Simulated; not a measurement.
# AlNH+ (triplet): trial inputs and their diagnosis

3 inputs are run for AlNH+ (triplet) as typed; the log has to tell whether the result can be used and what must change.

Computed with an electronic-structure code, Gaussian basis. Level: the settings change from run to run.

18 further runs of the same task are left out: 3 for a known fault of the program, 5 that didn't finish, 10 set aside as unsound or not needed.

## (1) The geometry

The geometry is a PBE0/def2-TZVP stationary point (not a proven minimum) of the parent state, kept for this charge and spin.

3 atoms, charge 1, spin multiplicity 3.

Atoms are counted from 1 here; the program's logs count them from 0.

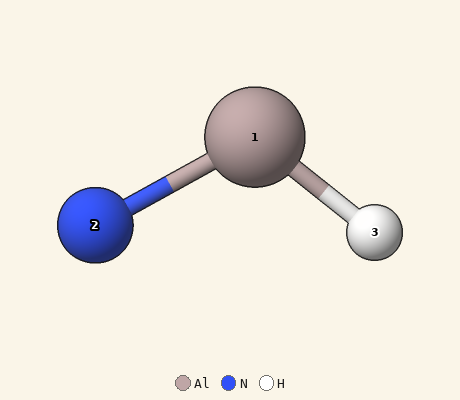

The structure; aluminium light grey, nitrogen blue, hydrogen white; atoms are numbered from 1 in the order of the file.

## (2) Try 1

The input, in.yaml:

```yaml
crystal:
  periodic: [false, false, false]
  atoms:
    - {symbol: Al, position_ang: [0.000000, -0.104664, 0.617425]}
    - {symbol: N, position_ang: [0.000000, 0.107524, -1.289743]}
    - {symbol: H, position_ang: [0.000000, 1.307572, 1.394905]}
basis:
  gaussian: {orbitals: aug-cc-pVDZ}
total_charge: 1
magnetization: {spin_polarized: false, initial_magnetization: 3}
correlation: {method: bccd_t, electrons: valence}
output: {forces: true}
```

Run with:

```
$ dft run in.yaml --threads 1 --pin off --events-out ev --progress --plain --max-ram 2393MiB
```

Log:

```text
Error: a molecule whose nuclei and cores have a total charge of 21 cannot have a net charge of 1 together with 3 unpaired electrons
```

It took 0.03 s on 1 thread of Arm Neoverse V2, shared host.

Diagnosis: The run was refused. The number of unpaired electrons doesn't fit the electron count. Fix: make charge and initial_magnetization agree.

## (3) Try 2

The input, in.yaml:

```yaml
crystal:
  periodic: [false, false, false]
  atoms:
    - {symbol: Al, position_ang: [0.000000, -0.104664, 0.617425]}
    - {symbol: N, position_ang: [0.000000, 0.107524, -1.289743]}
    - {symbol: H, position_ang: [0.000000, 1.307572, 1.394905]}
basis:
  gaussian: {orbitals: STO-3G}
total_charge: 1
magnetization: {spin_polarized: false, initial_magnetization: 6}
correlation: {active_space: {ras: {orbitals: [1, 6, 2], electrons: 8, max_holes: 2, max_particles: 2}, fixed_orbitals: true}}
output: {forces: true}
```

The command is unchanged.

Log:

```text
Functional definition: HF
  name "HF"
  cite "Fock, Z. Phys. 61, 126 (1930) doi:10.1007/BF01340294"
  parent pbe
  exchange = exact_x
  correlation = 0
169 factors; integrals over basis functions are off by at most 3.1e-5 eV
mean field evaluation 1: about -7967.1870 eV, gradient 5.7e0 eV
mean field evaluation 2: about -7967.2168 eV, gradient 5.7e0 eV
mean field evaluation 4: about -7967.6465 eV, gradient 4.6e-1 eV
mean field evaluation 8: about -7967.6505 eV, gradient 2.0e-6 eV
mean field -7967.65049824 eV, -292.8057551427 hartree, gradient 6.0e-6 eV, S^2 12.000000; 0 other end points of the search recorded, 0 dependent functions left out
reference -7967.65049824 eV, -292.8057551427 hartree; 13, 7 occupied and 2, 8 virtual orbitals, 169 factors
state -7967.81376273 eV, -292.8117550023 hartree
the calculation of the forces begins
Total energy: -7967.81376273 eV, -292.8117550023 hartree
Atom 0 at     0.000000    -0.104664     0.617425 Å, force    -0.000000    -4.549141     2.125697 eV/Å
Atom 1 at     0.000000     0.107524    -1.289743 Å, force     0.000000     0.877679    -3.485355 eV/Å
Atom 2 at     0.000000     1.307572     1.394905 Å, force    -0.000000     3.671462     1.359657 eV/Å
Dipole moment:    -0.000000     0.330920     0.137132 e Å
```

It took 0.09 s on 1 thread of Arm Neoverse V2, shared host.

**Diagnosis.** The run converged, which proves nothing about the input. Far too many unpaired electrons are asked for. Its energy belongs to the state of multiplicity 7, not to the triplet that was meant. Cure: set initial_magnetization to that of the wanted state.

## (4) Try 3

The input, in.yaml:

```yaml
crystal:
  periodic: [false, false, false]
  atoms:
    - {symbol: Al, position_ang: [0.000000, -0.104664, 0.617425]}
    - {symbol: N, position_ang: [0.000000, 0.107524, -1.289743]}
    - {symbol: H, position_ang: [0.000000, 1.307572, 1.394905]}
basis:
  gaussian: {orbitals: 6-31G, fitting: {mean_field: def2-universal-jkfit}}
total_charge: 1
magnetization: {spin_polarized: false, initial_magnetization: 2}
correlation: {active_space: {window: {electrons: 4, orbitals: 4}, states: [{multiplicity: 3, weights: []}]}}
accuracy: high
scf: {lower_state_search: off}
```

Same command.

Log:

```text
Error: set 0 has no weights, but each of its states needs one positive weight
```

It took 0.03 s on 1 thread of Arm Neoverse V2, shared host.

What is wrong: The run was refused. The list of states asked for (weights, spin or count) can't be met. To mend it, mend what the message names.

## (5) How the runs ended

```csv
try,level,ended,cause,time
1,BCCD(T) on ROHF/aug-cc-pVDZ,refused,the number of unpaired electrons doesn't fit the electron count,0.03 s
2,CISD/STO-3G,converged,far too many unpaired electrons are asked for,0.09 s
3,"CASSCF(4,4)/6-31G",refused,"the list of states asked for (weights, spin or count) can't be met",0.03 s
```

2 refused, 1 converged. The input that converges on a wrong geometry or spin is the dangerous one: no error points at it, so geometry and ⟨S²⟩ have to be checked.
